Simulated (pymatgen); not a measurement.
# X-ray and neutron powder patterns of ScCd

ScCd in the cubic space group Pm3̄m, a = 3.526 Å (computed by DFT). Both patterns were computed from this one structure by kinematic theory, for Cu Kα radiation (1.5418 Å) and neutrons of 1.225 Å (nuclear scattering alone). The axis Q = 4π sin θ/λ doesn’t depend on the wavelength, so lines of the same planes stand at the same place.

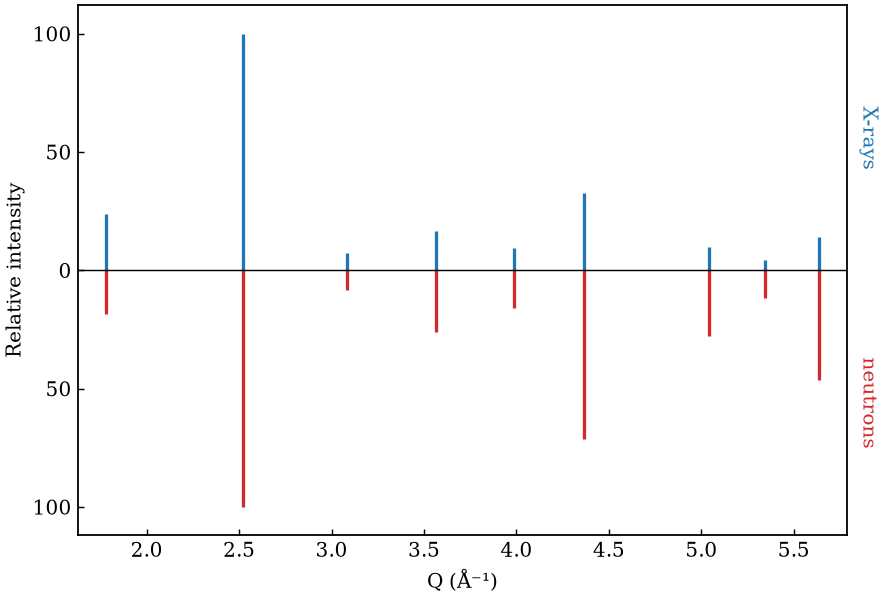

(110), at d = 2.493 Å, is the strongest line with both in the range shown. (211) goes from 33 % with X-rays to 71 % with neutrons. X-rays scatter from electrons, so Cd with 48 of them outweighs Sc with 21, and the atoms' scattering falls off towards high Q. Neutrons scatter from nuclei, without such a fall-off, and with scattering lengths that have nothing to do with the number of electrons: 4.9 fm for Cd and 12.3 fm for Sc. Both patterns are scaled to their strongest line in the range shown; lines under about 2 % are missing. The structure is taken as given: this run doesn't tell whether it is the form that the compound takes at room conditions.

What the underlying runs cost (pymatgen, ScCd), all on 1 thread of AMD EPYC 9R45 (Zen 5), shared host:

| run | wall time |
| --- | --- |
| X-ray powder pattern | 1.1 s |
| neutron powder pattern | 1.1 s |
